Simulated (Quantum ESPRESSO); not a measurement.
# B K-edge XANES of YB2 (P6/mmm), part 2 of 3

Aim: the near-edge shape at the B K edge of YB2 (P6/mmm), and what the core hole does to it.

Quantum ESPRESSO 7.5; X-ray absorption near-edge structure, plane-wave PAW LDA, one-electron final states by a Lanczos continued fraction.

So far. Step 2 (The field without a hole): The mesh shows no gap, so the system is treated as a metal and the core electron is put at the Fermi level (neutral cell). Step 3 (Spectrum without a core hole, B atom 2): Main maxima below 24 eV (height): 0.4 eV (0.25), 7.8 eV (1.38), 9.1 eV (1.52), 11.2 eV (1.82), 12.4 eV (1.99), 14.2 eV (1.56) and 15.5 eV (1.55). A K edge sees empty p states on the absorber.

### 6. The atom with a core hole

Level of this step: all-electron atom with a core hole and its PAW potential, LDA, scalar-relativistic (Quantum ESPRESSO).

The frozen core must hold the hole, so the absorber gets a data set of its own.

Contents of B.lda-n-kjpaw-1sch.ld1.in:

```
&input
   title='B', zed=5., rel=1, iswitch=3, dft='PZ',
   config='1s1 2s2 2p1'
/
&inputp
   file_pseudopw='B.lda-n-kjpaw-1sch.UPF', author='',
   lpaw=.true.,
   pseudotype=3,
   lloc=-1,
   rcloc=1.2,
   which_augfun='PSQ',
   rmatch_augfun_nc=.true.,
   nlcc=.true.,
   new_core_ps=.true.,
   rcore=0.9,
   tm=.true.,
   zval=4,
   lgipaw_reconstruction=.true., use_paw_as_gipaw=.true.
/
4
2S  1  0  2.00  0.00  1.00  1.20  0.0
2S  1  0  0.00  3.00  1.00  1.20  0.0
2P  2  1  1.00  0.00  1.00  1.40  0.0
2P  2  1  0.00  1.50  1.00  1.40  0.0
```

Launch:

```console
> ld1.x < B.lda-n-kjpaw-1sch.ld1.in > B.lda-n-kjpaw-1sch.ld1.out
```

What it wrote:

```text
     [... banner and references ...]
PAW data will be used for GIPAW calculation
     --------------------------- All-electron run ----------------------------

     B
     scalar relativistic calculation

     atomic number is  5.00
     dft =PZ   lsd =0 sic =0 latt =0  beta=0.20 tr2=1.0E-14
     Exchange-correlation= PZ
                           (   1   1   0   0   0   0   0)
     mesh =1059 r(mesh) = 101.04461 a.u. xmin = -7.00 dx = 0.01250
     1 Ry =  13.60569312 eV, c = 137.03599908

     n l     nl                  e(Ry)          e(Ha)          e(eV)
     1 0     1S 1( 1.00)       -17.0535        -8.5268      -232.0250
     2 0     2S 1( 2.00)        -1.7293        -0.8647       -23.5289
     2 1     2P 1( 1.00)        -1.3076        -0.6538       -17.7905

     final scf error:  4.4E-15 reached in  26 iterations

     Etot =     -33.644647 Ry,     -16.822323 Ha,    -457.758739 eV

     Ekin =      33.384661 Ry,      16.692330 Ha,     454.221450 eV
     Encl =     -75.747312 Ry,     -37.873656 Ha,   -1030.594678 eV
     Eh   =      13.238966 Ry,       6.619483 Ha,     180.125302 eV
     Exc  =      -4.520961 Ry,      -2.260481 Ha,     -61.510813 eV

     normalization and overlap integrals

     s(1S/1S) =  1.000000  <r> =   0.3121  <r2> =    0.1312  r(max) =   0.2051
     s(1S/2S) = -0.000100
     s(2S/2S) =  1.000000  <r> =   1.5801  <r2> =    2.9664  r(max) =   1.2720
     s(2P/2P) =  1.000000  <r> =   1.4946  <r2> =    2.7870  r(max) =   1.1086

     ------------------------ End of All-electron run ------------------------

     --------------------- Generating PAW atomic setup --------------------

      Generating local potential from pseudized AE potential:
      Matching radius rcloc =   1.2000

[...]
(   1   1   0   0   0   0   0)
     mesh =1059 r(mesh) = 101.04461 a.u. xmin = -7.00 dx = 0.01250
     1 Ry =  13.60569312 eV, c = 137.03599908

     n l     nl                  e(Ry)          e(Ha)          e(eV)
[...]
final scf error:  4.4E-15 reached in  26 iterations

     Etot =     -33.644647 Ry,     -16.822323 Ha,    -457.758739 eV

     Ekin =      33.384661 Ry,      16.692330 Ha,     454.221450 eV
     Encl =     -75.747312 Ry,     -37.873656 Ha,   -1030.594678 eV
     Eh   =      13.238966 Ry,       6.619483 Ha,     180.125302 eV
     Exc  =      -4.520961 Ry,      -2.260481 Ha,     -61.510813 eV

     normalization and overlap integrals

     s(1S/1S) =  1.000000  <r> =   0.3121  <r2> =    0.1312  r(max) =   0.2051
     s(1S/2S) = -0.000100
     s(2S/2S) =  1.000000  <r> =   1.5801  <r2> =    2.9664  r(max) =   1.2720
     s(2P/2P) =  1.000000  <r> =   1.4946  <r2> =    2.7870  r(max) =   1.1086

     ------------------------ End of All-electron run ------------------------

     ---------------------- Testing the pseudopotential ----------------------

     B
     scalar relativistic calculation

     atomic number is  5.00   valence charge is  4.00
     dft = SLA  PZ   NOGX NOGC   lsd =0 sic =0 latt =0  beta=0.20 tr2=1.0E-14
     mesh =1059 r(mesh) = 101.04461 xmin = -7.00 dx = 0.01250

     n l     nl             e AE (Ry)        e PS (Ry)    De AE-PS (Ry)
     1 0     2S   1( 2.00)       -1.72934       -1.72935        0.00001
     2 1     2P   1( 1.00)       -1.30758       -1.30759        0.00001

     eps = 4.6E-15  iter =  3

     Etot =     -33.644647 Ry,     -16.822323 Ha,    -457.758739 eV
     Etotps =   -11.680804 Ry,      -5.840402 Ha,    -158.925428 eV

     Ekin =       9.799723 Ry,       4.899861 Ha,     133.332021 eV
     Encl =     -22.224941 Ry,     -11.112471 Ha,    -302.385734 eV
     Ehrt =       5.265375 Ry,       2.632687 Ha,      71.639073 eV
     Ecxc =      -4.520960 Ry,      -2.260480 Ha,     -61.510788 eV
     (Ecc =      -0.176193 Ry,      -0.088096 Ha,      -2.397224 eV)

     ---------------------- End of pseudopotential test ----------------------
```

It took 0.68 s on 1 MPI rank of Arm Neoverse V1, shared host; peak memory 0.12 GiB.

### 7. Supercell with XCH, B atom 2

The holes are 5.7 Å apart. The excited electron is kept in the cell, where it fills the lowest empty states and screens the hole.

Contents of scf.in:

```
&control
   calculation='scf', prefix='x', pseudo_dir='../pp', outdir='tmp', tprnfor=.true.
/
&system
   ibrav=0, nat=18, ntyp=3, nbnd=64
   ecutwfc=57, ecutrho=350
   occupations='smearing', smearing='mv', degauss=0.015
/
&electrons
   conv_thr=1.8e-07, electron_maxstep=120
   mixing_beta=0.5
/
ATOMIC_SPECIES
Y 1.0 Y.lda-spn-kjpaw.UPF
B0 1.0 B.lda-n-kjpaw-1sch.UPF
B 1.0 B.lda-n-kjpaw.UPF
CELL_PARAMETERS angstrom
  -4.95630000 2.86152114 0.00000000
  -4.95630000 -2.86152114 0.00000000
  0.00000000 0.00000000 7.69300000
ATOMIC_POSITIONS crystal
Y    0.00000000 0.00000000 0.00000000
Y    0.33333333 0.33333333 0.00000000
Y    0.00000000 0.00000000 0.50000000
Y    0.66666667 0.66666667 0.00000000
Y    0.33333333 0.33333333 0.50000000
Y    0.66666667 0.66666667 0.50000000
B0   0.00000000 0.66666667 0.25000000
B    0.33333333 0.00000000 0.25000000
B    0.00000000 0.66666667 0.75000000
B    0.66666667 0.33333333 0.25000000
B    0.33333333 0.00000000 0.75000000
B    0.66666667 0.33333333 0.75000000
B    0.33333333 0.66666667 0.25000000
B    0.66666667 0.00000000 0.25000000
B    0.33333333 0.66666667 0.75000000
B    0.00000000 0.33333333 0.25000000
B    0.66666667 0.00000000 0.75000000
B    0.00000000 0.33333333 0.75000000
K_POINTS automatic
5 5 4 0 0 0
```

Launch:

```console
> OMP_NUM_THREADS=1 mpirun --oversubscribe --bind-to none -np 4 pw.x -nk 4 -in scf.in > scf.out
```

What it wrote:

```text
     [... banner and references ...]
[banner, memory and clock lines left out]
using ibrav=0 with symmetry is DISCOURAGED, use correct ibrav instead

     G-vector sticks info

     bravais-lattice index     =            0
     lattice parameter (alat)  =      10.8150  a.u.
     unit-cell volume          =    1472.5731 (a.u.)^3
     number of atoms/cell      =           18
     number of atomic types    =            3
     number of electrons       =       103.00
     number of Kohn-Sham states=           64
     kinetic-energy cutoff     =      57.0000  Ry
     charge density cutoff     =     350.0000  Ry
     scf convergence threshold =      1.8E-07
     mixing beta               =       0.5000
     number of iterations used =            8  plain     mixing
     Exchange-correlation= SLA  PZ   NOGX NOGC
                           (   1   1   0   0   0   0   0)

     celldm(1)=  10.814983  celldm(2)=   0.000000  celldm(3)=   0.000000
     celldm(4)=   0.000000  celldm(5)=   0.000000  celldm(6)=   0.000000

     crystal axes: (cart. coord. in units of alat)
               a(1) = (  -0.866025   0.500000   0.000000 )
               a(2) = (  -0.866025  -0.500000   0.000000 )
               a(3) = (   0.000000   0.000000   1.344215 )

     reciprocal axes: (cart. coord. in units 2 pi/alat)
               b(1) = ( -0.577350  1.000000  0.000000 )
               b(2) = ( -0.577350 -1.000000  0.000000 )
               b(3) = (  0.000000  0.000000  0.743929 )

     ../pp/Y.lda-spn-kjpaw.UPF
     Pseudo is Projector augmented-wave + core cor, Zval = 11.0
     Shape of augmentation charge: PSQ
     Using radial grid of 1223 points,  6 beta functions with:
[...]
iteration # 11     ecut=    57.00 Ry     beta= 0.50
     Davidson diagonalization with overlap
     ethr =  3.83E-10,  avg # of iterations =  2.9

     End of self-consistent calculation

          k = 0.0000 0.0000 0.0000 ( 10673 PWs)   bands (ev):

   -29.0662 -29.0524 -28.9183 -28.9183 -28.9065 -28.9065  -9.6227  -9.4769
    -9.4662  -9.4662  -9.4549  -9.4247  -9.4141  -9.4141  -9.4037  -9.2752
    -9.2735  -9.2735  -9.0368  -9.0368  -8.7149  -8.7149  -8.6950  -8.6950
[...]
11.1936  11.1944  11.2644  12.0143  12.0143  14.3875  14.3875  14.8452
    14.8452  14.9977  15.0073  15.0074  15.0944  15.1214  16.6670  17.0259

     [... bands of 14 further k-points ...]

     the Fermi energy is    12.0213 ev

!    total energy              =   -1784.25415183 Ry
     total all-electron energy =    -41156.749929 Ry
     estimated scf accuracy    <       0.00000002 Ry
     smearing contrib. (-TS)   =      -0.00125353 Ry
     internal energy E=F+TS    =   -1784.25289830 Ry

     The total energy is F=E-TS. E is the sum of the following terms:
     one-electron contribution =      -6.53223734 Ry
     hartree contribution      =      62.43451604 Ry
     xc contribution           =    -143.22788253 Ry
     ewald contribution        =    -482.53611679 Ry
     one-center paw contrib.   =   -1214.39117768 Ry

     convergence has been achieved in  11 iterations

     Forces acting on atoms (cartesian axes, Ry/au):

     atom    1 type  1   force =     0.00950377    0.00548700   -0.00299154
     atom    2 type  1   force =    -0.00000000   -0.01097401   -0.00299154
     atom    3 type  1   force =     0.00950377    0.00548700    0.00299154
[...]
atom   17 type  3   force =    -0.00000000    0.00160781    0.00000000
     atom   18 type  3   force =    -0.00139240   -0.00080390    0.00000000

     Total force =     0.047495     Total SCF correction =     0.000195

     XML data file, charge density, pseudopotentials, collected wavefunctions
```

The job ended after 99 s (4 MPI ranks; peak memory 0.36 GiB).

Energy with the hole: -559966.110 eV, cores included.

### 8. Spectrum with XCH, B atom 2

The Lanczos recursion gives the spectrum without computing empty bands; each polarisation needs a run of its own on the full k mesh. xe0 is set between filled and empty states, and states below it are cut, here at the Fermi level, which holds the excited electron. The file of filecore holds the core orbital, taken from the hole-free data set.

Contents of xspectra.in:

```
&input_xspectra
   calculation='xanes_dipole', edge='K'
   prefix='x', outdir='tmp', xiabs=2, xe0=12.0213
   xonly_plot=.false., x_save_file='xanes.sav'
   xniter=3000, xcheck_conv=20, xerror=0.005
   xcoordcrys=.false., xepsilon(1)=1, xepsilon(2)=0, xepsilon(3)=0
/
&plot
   xnepoint=413, xemin=-10, xemax=45, terminator=.true., cut_occ_states=.true.
   xgamma=0.4
/
&pseudos
   filecore='../B.wfc'
/
&cut_occ
   cut_desmooth=0.1, cut_stepl=0.05, cut_stepu=0.05, cut_ierror=1e-5
/
6 6 4 0 0 0
```

xspectra_1.in, as its differences from xspectra.in of step 8:

```diff
@@ -5,3 +5,3 @@
    xniter=3000, xcheck_conv=20, xerror=0.005
-   xcoordcrys=.false., xepsilon(1)=1, xepsilon(2)=0, xepsilon(3)=0
+   xcoordcrys=.false., xepsilon(1)=0, xepsilon(2)=0, xepsilon(3)=1
 /
```

Launch:

```console
> OMP_NUM_THREADS=1 mpirun --oversubscribe --bind-to none -np 4 xspectra.x -nk 4 -in xspectra.in > xspectra.out
```

What it wrote:

```text
     [... banner and references ...]
Reading input_file

     calculation: xanes_dipole

     xepsilon  [cartesian coordinates]:   1.000000   0.000000   0.000000

     xonly_plot: FALSE
        => complete calculation: Lanczos + spectrum plot

     filecore (core-wavefunction file): ../B.wfc

     main plot parameters:
        cut_occ_states: TRUE
        gamma_mode:  constant
        -> using xgamma [eV]:  0.40
        xemin [eV]: -10.00
        xemax [eV]:  45.00
        xnepoint:  413
        xe0 [eV]:  12.021300 (energy zero read in input file)

     WARNING: variable ef_r is obsolete

                      Reading SCF save directory: x.save

     tmp/x.save/

     Exchange-correlation= PZ
                           (   1   1   0   0   0   0   0)

     G-vector sticks info

                           Getting the Fermi energy

     From SCF save directory:
        ehomo [eV]:   12.3078 (highest occupied level)
        elumo [eV]:   12.4025 (lowest occupied level)
        ef    [eV]:   12.3078

     -> ef (in eV) will be written in x_save_file

                           Energy zero of the spectrum

     -> ef will NOT be used as energy zero of the spectrum
       (because xe0 read in input file)

     G-vector sticks info

     bravais-lattice index     =            0
     lattice parameter (alat)  =      10.8150  a.u.
     unit-cell volume          =    1472.5731 (a.u.)^3
     number of atoms/cell      =           18
     number of atomic types    =            3
     number of electrons       =       103.00
     number of Kohn-Sham states=           64
     kinetic-energy cutoff     =      57.0000  Ry
     charge density cutoff     =     350.0000  Ry
     Exchange-correlation= PZ
                           (   1   1   0   0   0   0   0)

     celldm(1)=  10.814983  celldm(2)=   0.000000  celldm(3)=   0.000000
     celldm(4)=   0.000000  celldm(5)=   0.000000  celldm(6)=   0.000000

     crystal axes: (cart. coord. in units of alat)
               a(1) = (  -0.866025   0.500000   0.000000 )
               a(2) = (  -0.866025  -0.500000   0.000000 )
               a(3) = (   0.000000   0.000000   1.344215 )

     reciprocal axes: (cart. coord. in units 2 pi/alat)
               b(1) = ( -0.577350  1.000000  0.000000 )
               b(2) = ( -0.577350 -1.000000  0.000000 )
               b(3) = (  0.000000  0.000000  0.743929 )

     ../pp/Y.lda-spn-kjpaw.UPF
     Pseudo is Projector augmented-wave + core cor, Zval = 11.0
     Shape of augmentation charge: PSQ
     Using radial grid of 1223 points,  6 beta functions with:
                l(1) =   0
                l(2) =   0
                l(3) =   1
                l(4) =   1
                l(5) =   2
[...]
Q(r) pseudized with 0 coefficients

     ../pp/B.lda-n-kjpaw-1sch.UPF
     Pseudo is Projector augmented-wave + core cor, Zval =  4.0
     Shape of augmentation charge: PSQ
     Using radial grid of 1059 points,  4 beta functions with:
[...]
Q(r) pseudized with 0 coefficients

     ../pp/B.lda-n-kjpaw.UPF
     Pseudo is Projector augmented-wave + core cor, Zval =  3.0
     Shape of augmentation charge: PSQ
     Using radial grid of 1059 points,  4 beta functions with:
[...]
l(2) =   0
                l(3) =   1
                l(4) =   1
     Q(r) pseudized with 0 coefficients

     atomic species   valence    mass     pseudopotential
     Y                11.00     1.00000     Y ( 1.00)
     B0                4.00     1.00000     B ( 1.00)
     B                 3.00     1.00000     B ( 1.00)

     12 Sym. Ops. (no inversion) found

   Cartesian axes

     site n.     atom                  positions (alat units)
         1        Y      tau(   1) = (   0.0000000   0.0000000   0.0000000  )
         2        Y      tau(   2) = (  -0.5773503   0.0000000   0.0000000  )
         3        Y      tau(   3) = (   0.0000000   0.0000000   0.6721076  )
         4        Y      tau(   4) = (  -1.1547005   0.0000000   0.0000000  )
[...]
12        B      tau(  12) = (  -0.8660254   0.1666667   1.0081613  )
[...]
16        B      tau(  16) = (  -0.2886751  -0.1666667   0.3360538  )
        17        B      tau(  17) = (  -0.5773503   0.3333333   1.0081613  )
        18        B      tau(  18) = (  -0.2886751  -0.1666667   1.0081613  )

     number of k points=   144  Marzari-Vanderbilt smearing, width (Ry)=  0.0150

     Number of k-points >= 100: set verbosity='high' to print them.

     Dense  grid:   162801 G-vectors     FFT dimensions: (  72,  72,  90)

     Smooth grid:    85473 G-vectors     FFT dimensions: (  54,  54,  72)

     The potential is recalculated from file :
     tmp/x.save/charge-density

     Starting wfcs are  126 atomic wfcs
     Checking if some PAW data can be deallocated...

               Reading core wavefunction file for the absorbing atom

     ../B.wfc successfully read

                              Attributing the PAW radii
                     for the absorbing atom [units: Bohr radius]

        PAW proj 1: r_paw(l= 0)= 1.80  (1.5*r_cut)
        PAW proj 2: r_paw(l= 0)= 1.80  (1.5*r_cut)
        PAW proj 3: r_paw(l= 1)= 2.10  (1.5*r_cut)
        PAW proj 4: r_paw(l= 1)= 2.10  (1.5*r_cut)

        NB: The calculation will not necessary use all these r_paw values.
            - For a edge in the electric-dipole approximation,
              only the r_paw(l=1) values are used.
            - For a K edge in the electric-quadrupole approximation,
              only the r_paw(l=2) values are used.

            - For a L2 or L3 edge in the electric-quadrupole approximation,

              all projectors (s, p and d) are used.

                          Starting XANES calculation
                     in the electric dipole approximation

     Method of calculation based on the Lanczos recursion algorithm
        - STEP 1: Construction of a kpoint-dependent Lanczos basis,
          in which the Hamiltonian is tridiagonal (each 'iter'
          corresponds to the calculation of one more Lanczos vector)
        - STEP 2: Calculation of the cross-section as a continued fraction
          averaged over the k-points.

     ... Begin STEP 1 ...

        Radial transition matrix element(s) used in the calculation of the
        initial vector of the Lanczos basis (|tilde{phi}_abs> normalized)
        | For PAW proj. (l=1) #1: radial matrix element =   0.300745362
        | For PAW proj. (l=1) #2: radial matrix element =   0.371558985

NB: the    36 k-point are not all listed below because npool=  4
        |-------------------------------------------------------------
        ! k-point #     1:  ( 0.0000,  0.0000,  0.0000),  0.0139,   1
        |-------------------------------------------------------------
 okvan= T
        |   Norm of the initial Lanczos vector: 0.20578162E+00
        |   Estimated error at iter     20:   1.00513873
        |   Estimated error at iter     40:   0.31868577
        |   Estimated error at iter     60:   0.26392002
        |   Estimated error at iter     80:   0.39748603
        |   Estimated error at iter    100:   0.18496560
[...]
!   => CONVERGED at iter    340 with error=  0.00096219
        |-------------------------------------------------------------
        ! k-point #     2:  ( 0.0000,  0.0000,  0.1860),  0.0139,   1
        |-------------------------------------------------------------
 okvan= T
        |   Norm of the initial Lanczos vector: 0.20578145E+00
[...]
!   => CONVERGED at iter    480 with error=  0.00387882
        |-------------------------------------------------------------
     [... 33 further k-points ...]
        ! k-point #    36:  (-0.2887, -0.1667,  0.5579),  0.0139,   1
        |-------------------------------------------------------------
 okvan= T
        |   Norm of the initial Lanczos vector: 0.20578180E+00
[...]
|   Estimated error at iter    560:   0.00608589
        |   Estimated error at iter    580:   0.00801255
        |   Estimated error at iter    600:   0.00525323
        !   => CONVERGED at iter    620 with error=  0.00178080

     Results of STEP 1 successfully written in x_save_file
     x_save_file name:
     ->  xanes.sav
     x_save_file version:  2

     ... End STEP 1 ...

     ... Begin STEP 2 ...

     The spectrum is calculated using the following parameters:
        xe0 [eV]:   12.0213
        the occupied states are elimintate from the spectrum
        xemin [eV]: -10.00
        xemax [eV]:  45.00
        xnepoint:  413
        constant broadening parameter [eV]:    0.400
        Core level energy [eV]:  -188.0
         (from electron binding energy of neutral atoms in X-ray data booklet)

     Cross-section successfully written in xanes.dat

     ... End STEP 2 ...

                                END JOB XSpectra
```

Run time: 11 min. Hardware: 4 MPI ranks; peak memory 0.23 GiB.

The B K spectrum, B atom 2, excited-electron core hole (neutral cell) (energy from the energy zero of the input (xe0, at the border of filled and empty states); intensity scaled to a mean of 1 over the first 20 eV; the points at xe0, where the cut of filled states can leave a spike, are interpolated; polarised curves are means over the symmetry-equivalent atoms):

| E (eV) | isotropic | ε ⊥ c | ε ∥ c |
| --- | --- | --- | --- |
| -2.0 | 0.04 | 0.04 | 0.05 |
| -0.5 | 0.09 | 0.08 | 0.13 |
| 1.0 | 0.30 | 0.22 | 0.47 |
| 2.5 | 0.88 | 0.70 | 1.25 |
| 4.0 | 1.01 | 1.10 | 0.84 |
| 5.5 | 1.59 | 1.50 | 1.77 |
| 7.0 | 1.97 | 1.93 | 2.06 |
| 8.5 | 1.69 | 1.87 | 1.35 |
| 10.0 | 1.56 | 1.93 | 0.83 |
| 11.5 | 1.07 | 1.22 | 0.78 |
| 13.0 | 0.92 | 1.13 | 0.51 |
| 14.5 | 0.69 | 0.84 | 0.38 |
| 16.0 | 0.64 | 0.69 | 0.54 |
| 17.5 | 0.42 | 0.35 | 0.56 |
| 19.0 | 0.44 | 0.27 | 0.77 |
| 20.5 | 0.46 | 0.35 | 0.68 |
| 22.0 | 0.79 | 0.70 | 0.97 |
| 23.5 | 0.81 | 0.70 | 1.04 |
| 25.0 | 0.73 | 0.69 | 0.80 |
| 26.5 | 0.40 | 0.39 | 0.43 |
| 28.0 | 0.47 | 0.50 | 0.40 |
| 29.5 | 0.56 | 0.58 | 0.51 |
| 31.0 | 0.56 | 0.41 | 0.85 |

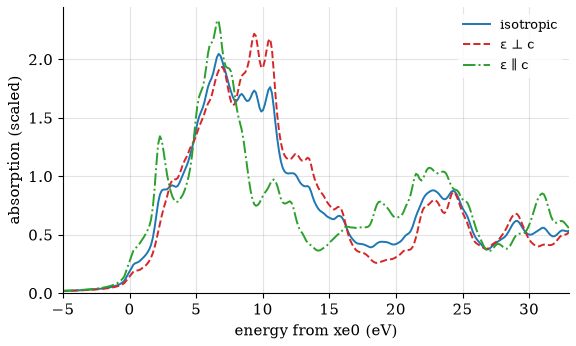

The B K edge, B atom 2, excited-electron core hole (neutral cell): main maxima at 6.7, 9.4 and 10.6 eV.

Main maxima below 24 eV (height): 6.7 eV (2.05), 8.4 eV (1.70), 9.4 eV (1.73), 10.6 eV (1.76) and 22.8 eV (0.88). 

The total-energy difference is 189.96 eV. One term is added: -5.56 eV, since the hole is spin-paired here and a spin-polarised one costs that much less in the free atom (computed apart). The photon energy is then 184.40 eV. The functional leaves an error in such absolute values: in the free atom LDA prices this hole 2.2 eV below PBE (computed apart), and PBE is itself good to a few eV.

(Continued in part 3 of 3.)

[Banner, clock and machine lines of the logs are left out without a mark of their own.]

[Logs are printed without paths, hosts, clocks, repeated set-up lines and the standing remarks that a program may print on its own settings, such as how far it seeks lower states.]

[Hosts, paths, dates, database ids (printed as entryN), source tags and the programs' standing remarks are cut or masked in the printed files.]

[Lists of maxima count a maximum above −3 eV only where it reaches 4 % of the highest in the window and stands out from its surroundings by 2 % of it (1.5 % where it reaches 55 %); shoulders and weaker maxima are passed over, and of the rest the first, up to two pre-edge ones and the few strongest are named.]
